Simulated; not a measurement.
# V_O (site 2) (−1) in a 64-atom cell of LiLaO2 (P2_1/c), part 2 of 3

How does the lattice of LiLaO2 (P2_1/c) respond to V_O (site 2) at charge −1, and which states lie at the filling edge? The model is a cell of 64 host atoms with 1 O taken out.

Plane-wave PAW DFT, PBEsol; relaxation and single points of a defect supercell at fixed charge in a uniform background.

So far: Set-up; Relaxing the atoms, PBEsol.

### 3. Single point

Level of this step: plane-wave PAW DFT, PBEsol; single point of a charged defect supercell on the structure relaxed with PBEsol.

Defect states can disperse in a cell of this size, so the energy is taken again at a 2×2×2 shifted mesh, on the relaxed structure. This run also reports how far each state near the gap is spread, and the spin density at the nuclei.

The sampling is now a 2×2×2 shifted mesh.

qm1_M1.point/input.yaml

```yaml
crystal:
  checkpoint: "../qm1_M1.relax.run"
  host: checkpoint
total_charge: -1
basis:
  ecutwfc: 420
  xc_grid: 2
hamiltonian:
  xc: pbesol
kpoints:
  mp_grid: { grid: [2, 2, 2], shift: [0.5, 0.5, 0.5] }
magnetization:
  spin_polarized: true
  initial_magnetization: 1
  spin_locking: { lock_magnetization: hard }
scf:
  occupations: { method: fermi_dirac, width: 0.01 }
  max_iter: 80
output:
  forces: true
  eigenvalues: true
  charged_corrections:
    epsilon: [4.5, 4.58, 4.51]
    static_epsilon: [[20.94, 0.0, 1.74], [0.0, 19.87, 0.0], [1.74, 0.0, 23.55]]
    defect_position: [0.387811, 0.302505, 0.175212]
  eigenstates: { localisation: true }
  populations: true
  efg: {}
checkpoint:
  read: "../qm1_M1.relax.run"
  write: "../qm1_M1.point.run"
  compress: false
  write_wavefunctions: false
  write_every: 100000
```

On the command line:

```bash
> dft run input.yaml --threads 4 --pin off --max-ram 7536MiB --backend cpu --events-out ev --progress --plain --runs-dir out
```

Numbers of over 12 decimals in the logs are rounded to 6 here.

Output:

```text
[...]
crystal.checkpoint: the structure is that of <dir>, a `relax` run, at its step 9: its result, under pbesol at a charge of -1 e; 63 atoms read, 0 with a starting moment; crystal.structure_sha256 for this input is
La: projections on atomic orbitals take those of the free atom [Kr 4d10] 4f0 5s2 5p6 5d1 6s2, of charge +0.00 (hamiltonian.pseudopotentials.projection_atoms); the dataset's partial waves leave at most 1.9e-5 of an orbital's norm unspanned inside its sphere
La: output.efg is read without spin–orbit coupling, which moves field gradients at and beside such atoms by some per cent and up to a factor of two; PAW files take it under magnetization.noncollinear and magnetization.spin_orbit
[...]
Crystal: 63 atoms, lattice volume = 819.245 Å³
Basis set: ecut = 420 eV, 16015 PW (Γ), exchange–correlation on 150×128×150 points (8 copies of the dense FFT grid, shifted against one another)
Bands: 269, of which v1, the nominal top of the filled ones, is band 206 counted from 1 (205 counted from 0)
Symmetry: 1 space group operations
[...]
k-points: 4 of 8 (time reversal used)
[...]
Stability of the state it starts from, as read at its close in the collinear treatment: not read negative (Ritz values of 1 − χ₀K, real part plus size of imaginary part, from 1.1 to 1.4, by its mixing steps under no symmetry); [...]
Starting moments: Σ|m| = 1 μB on 63 of 63 sites; this step starts from the density that it was given
[...]
iter 1 solved again at ethr=3.09e-6 eV; its pass at ethr=3.10e-3 eV (dr2=1.27e-2 eV) is discarded
[...]
SCF iter  10: F=-119299.525270 eV  HF=-119299.525270 eV  |F-HF|=3.06e-10  |Δ(HF+E_count)|=   3.42e-8  Δρ=3.30e-7 (↑3.04e-7 ↓3.30e-7)  dr2=1.89e-9  dr2_m=3.39e-10  M=1.000 μB ∫|m|=1.241 μB  ethr=1.90e-12  ⟨swp⟩=5.5  Hψ=5906  notcnv=0
SCF 1 converged in 10 iterations: F = -119299.525270 eV  dr2 = 1.89e-9
[...]
SCF converged after 10 iterations
[...]
Magnetization: 1.0000 μB (206.0000 up, 205.0000 down)
Absolute magnetization: 1.2506 μB (∫|ρ↑−ρ↓|, with the PAW one-centre terms)
[...]
Per-site moments (μB) at R_I (Å): [(0.015567, 0.782303), (0.000246879, 0.785133), (0.000626451, 0.794929), [... 60 left out ...]
Free energy (F): -119299.525270 eV
[...]
Internal energy: -119299.525270 eV  (E = F + TS)
E sigma→0 (E₀):  -119299.525270 eV
Entropy (-TS):   -0.000000 eV (-0.000 meV/atom)
Fermi energy:    12.180101 (↑ 12.186418, ↓ 12.016185) eV
[...]
--- Forces (eV/Å), atoms counted from 1 ---
  atom   1  Li     0.01615818    -0.00193999    -0.01213092
  atom   2  Li    -0.00563958     0.00638998    -0.00504361
  [... 11 atoms left out ...]
  atom  14  Li     0.01389672    -0.00917456     0.02001637
  [... 3 atoms left out ...]
  atom  18  La    -0.03522051     0.00580407    -0.05730733
  [... 2 atoms left out ...]
  atom  21  La     0.00832044    -0.03497937     0.00979851
  [... 6 atoms left out ...]
  atom  28  La     0.00480473     0.06279308     0.05870572
  atom  29  La    -0.02610266    -0.02263329     0.04706928
  [... 3 atoms left out ...]
  atom  33  O     -0.00913124     0.00064832     0.05079507
  [... 2 atoms left out ...]
  atom  36  O      0.02017047    -0.00551969    -0.04892239
  [... 14 atoms left out ...]
  atom  51  O     -0.02173295     0.00765051    -0.00335138
  [... 9 atoms left out ...]
  atom  61  O      0.00177573    -0.00367316     0.01107604
  [... 2 atoms left out ...]
  max |Σ_I F_I| component: 1.00e-5 eV/Å
--- PAW observables at the nuclei: V_zz in 10²¹ V/m², potentials from the cell's mean, atoms counted from 1 ---
  atom   1  Li V_zz =    +0.115992   η = 0.2294   by run symmetry: allowed
            electrostatic potential = -174.396761 V   contact ρ = 93.159452 e/Å³   contact ρ_s (e/Å³): all electrons +0.130051, valence +0.128881
  [... 24 lines on atoms farther from the defect left out ...]
  atom  14  Li V_zz =    +0.172589   η = 0.7525   by run symmetry: allowed
[...]
atom  18  La V_zz =    -4.727230   η = 0.3540   by run symmetry: allowed
[...]
atom  21  La V_zz =   +11.175032   η = 0.4113   by run symmetry: allowed
[...]
atom  28  La V_zz =    +6.766881   η = 0.8822   by run symmetry: allowed
[...]
atom  29  La V_zz =   +13.498493   η = 0.7636   by run symmetry: allowed
[...]
atom  33  O  V_zz =    +0.916757   η = 0.6581   by run symmetry: allowed
[...]
atom  36  O  V_zz =    +1.179544   η = 0.9850   by run symmetry: allowed
[...]
atom  51  O  V_zz =    +2.051501   η = 0.5181   by run symmetry: allowed
[...]
atom  61  O  V_zz =    +2.056567   η = 0.4336   by run symmetry: allowed
[...]
--- Charged-cell corrections in eV (Makov–Payne, q = -1.000 e, ε = [4.500, 4.580, 4.510] of the electrons, [[20.940, 0.000, 1.740], [0.000, 19.870, 0.000], [1.740, 0.000, 23.550]] with the ions) ---
[...]
F Makov-Payne    = n/a  (the rows are of the electrons' constant alone; dft place-levels tells what screens the charge)
[...]
--- Band table (eV; the first three rows and the last of 8) ---
[...]
[... further k-points left out ...]
--- Löwdin populations: 63 sites ---
  site symbol       q [e]    m [muB]
     0     Li      2.3439     0.0446
     1     Li      2.2609     0.0025
  [... 11 atoms left out ...]
    13     Li      2.2908    -0.0038
  [... 3 atoms left out ...]
    17     La     10.4562     0.2453
  [... 2 atoms left out ...]
    20     La     10.3614    -0.0294
  [... 6 atoms left out ...]
    27     La     10.4661     0.2453
    28     La     10.4314     0.0382
  [... 3 atoms left out ...]
    32      O      6.6773     0.0043
  [... 2 atoms left out ...]
    35      O      6.6636    -0.0018
  [... 14 atoms left out ...]
    50      O      6.7217     0.0039
  [... 9 atoms left out ...]
    60      O      6.7373    -0.0015
  [... 2 atoms left out ...]
  spilling = 0.004675 (of n_electrons = 411.000000)
```

Wall time 3 min (4 threads of Intel Xeon Platinum 8259CL at 2.50GHz (Skylake/Cascade Lake), shared host); peak memory 4.8 GiB.

Under PBEsol at a 2×2×2 shifted mesh the largest force component on this structure is 0.06 eV/Å.

States next to the filling edge at the first k-point, on the run's own zero (eigenstates.tsv). The participation number counts the atoms that a state is spread over, of 63; bands count from 0.

| spin | band | energy (eV) | occupation | participation | largest share on | share |
| --- | --- | --- | --- | --- | --- | --- |
| down | 199 | 8.210 | 1.00 | 32.5 | O57 | 0.07 |
| down | 200 | 8.260 | 1.00 | 29.5 | O48 | 0.07 |
| down | 201 | 8.275 | 1.00 | 30.9 | O62 | 0.06 |
| down | 202 | 8.371 | 1.00 | 29.9 | O37 | 0.06 |
| down | 203 | 8.419 | 1.00 | 28.9 | O38 | 0.06 |
| down | 204 | 11.714 | 1.00 | 10.3 | La29 | 0.15 |
| down | 205 | 12.480 | 0.00 | 29.0 | La18 | 0.08 |
| down | 206 | 12.553 | 0.00 | 29.6 | La29 | 0.10 |
| down | 207 | 12.575 | 0.00 | 37.1 | La19 | 0.07 |
| down | 208 | 12.611 | 0.00 | 34.8 | La22 | 0.07 |
| down | 209 | 12.704 | 0.00 | 35.0 | La22 | 0.06 |
| up | 200 | 8.256 | 1.00 | 29.4 | O48 | 0.07 |
| up | 201 | 8.270 | 1.00 | 31.6 | O62 | 0.06 |
| up | 202 | 8.367 | 1.00 | 29.9 | O37 | 0.06 |
| up | 203 | 8.416 | 1.00 | 28.9 | O38 | 0.06 |
| up | 204 | 11.561 | 1.00 | 9.9 | Li1 | 0.18 |
| up | 205 | 12.045 | 1.00 | 14.1 | La18 | 0.14 |
| up | 206 | 12.436 | 0.00 | 22.0 | La29 | 0.13 |
| up | 207 | 12.555 | 0.00 | 38.9 | La19 | 0.06 |
| up | 208 | 12.591 | 0.00 | 35.8 | La22 | 0.07 |
| up | 209 | 12.680 | 0.00 | 36.5 | La22 | 0.06 |
| up | 210 | 12.707 | 0.00 | 31.5 | La27 | 0.07 |

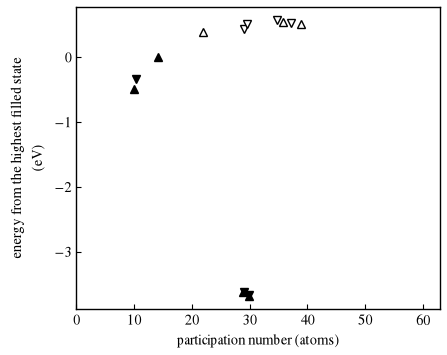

States next to the filling edge at the first k-point: energy against spread. Filled marks are occupied, open marks empty; triangles up and down are the spins.

Under PBEsol at the first k-point of a 2×2×2 shifted mesh, the highest filled state is spin up, spread over 14 of 63 atoms, and the lowest empty one, 0.39 eV above it, is spin up, spread over 22 of 63 atoms.

Valence electrons by atom (Löwdin), nearest atoms first, with the excess over far atoms of the same element, which can also hold differences between inequivalent host sites (the log counts sites from 0):

```csv
atom,distance from the centre (Å),electrons,excess
Li1,2.26,2.344,0.084
Li14,2.37,2.291,0.031
La18,2.48,10.456,0.174
La29,2.53,10.431,0.150
La28,2.54,10.466,0.184
La21,2.55,10.361,0.080
O36,2.90,6.664,-0.039
O33,2.91,6.677,-0.025
```

The largest moments in the atoms' spheres: La18 0.06, La28 0.05, La23 0.05, Li1 0.02, La31 0.01, La29 0.01 μB.

Contact couplings A = (2/3) μ0 ge μB gN μN ρs / (2S h), for each element's most abundant magnetic isotope:

```
atom  isotope  distance from the centre (Å)  contact spin density (e/Å³)  A (MHz)
La28    139La                          2.54                        0.855     80.6
La21    139La                          2.55                       -0.744    -70.2
La18    139La                          2.48                        0.512     48.3
La29    139La                          2.53                        0.412     38.9
 Li1      7Li                          2.26                        0.130     33.5
La23    139La                          4.31                        0.147     13.9
 O56      17O                          3.90                       0.0672     -6.0
La31    139La                          5.43                      -0.0544     -5.1
La20    139La                          5.21                       0.0517      4.9
 O50      17O                          3.84                       0.0485     -4.4
```

[end of part 2 of 3]

[Logs are printed without paths, hosts, clocks, repeated set-up lines and the standing remarks that a program may print on its own settings, such as how far it seeks lower states.]

[Hosts, paths, dates, database ids (printed as entryN), source tags and the programs' standing remarks are cut or masked in the printed files.]

[A defect's name tells the site on which it was built; relaxed atoms can leave that site.]

[For some hosts the program warned that the k-mesh of the response run may be too coarse for force constants and the static dielectric constant; such warnings are not shown here.]
